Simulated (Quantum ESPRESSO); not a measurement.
# The Mo L₃ edge of SrMoO₃: what the core hole does

SrMoO₃, cubic, space group Pm3̄m (No. 221), with a = 4.081 Å. The absorbing Mo atom has six O at 2.04 Å as nearest neighbours. The Mo L₃ edge was computed with PBEsol in Quantum ESPRESSO's XSpectra, from dipole transitions into the empty bands. The lines are broadened by a Lorentzian of 0.89 eV half width that widens to 1.75 eV at 25 eV.

Both curves are for the same site and scaled to the same mean over the first 20 eV, so a change of the whole doesn't show. Each counts energy from its own Fermi level.

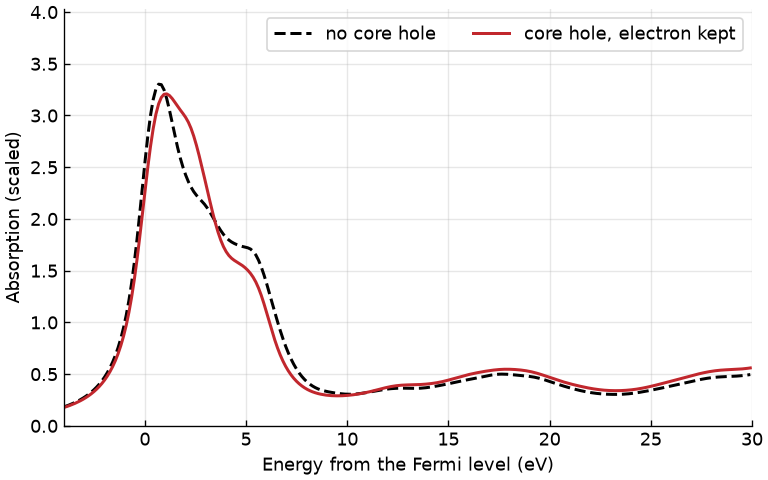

Point by point the curves differ by up to 17 % of the greatest height. Maxima lie at 0.7 and 17.7 eV without the hole and at 1.0 and 17.9 eV with it. A strong maximum moves from 0.7 to 1.0 eV. Only the L₃ part is shown: the L₂ edge isn't added. The cell is small for a core hole: its images are 5.8 Å away. The cell comes from a calculation, not from diffraction.

What the underlying runs cost (PBEsol, SrMoO3, cutoff 51 Ry), all on 4 MPI ranks of Intel Xeon Platinum 8488C (Sapphire Rapids), shared host:

| program | run | atoms | k-mesh | core hole | wall time |
| --- | --- | --- | --- | --- | --- |
| Quantum ESPRESSO's pw.x | SCF | 5 | 7×7×7 | – | 25 s |
| Quantum ESPRESSO's xspectra.x | absorption spectrum | 5 | 6×6×6 | – | 78 s |
| Quantum ESPRESSO's pw.x | SCF | 10 | 6×6×6 | XCH | 53 s |
| Quantum ESPRESSO's xspectra.x | absorption spectrum | 10 | 6×6×6 | XCH | 7 min |

Each time is that of one step. Some steps read the files of earlier runs, which need not all be listed here.

[This study's Quantum ESPRESSO runs used version 7.5.]
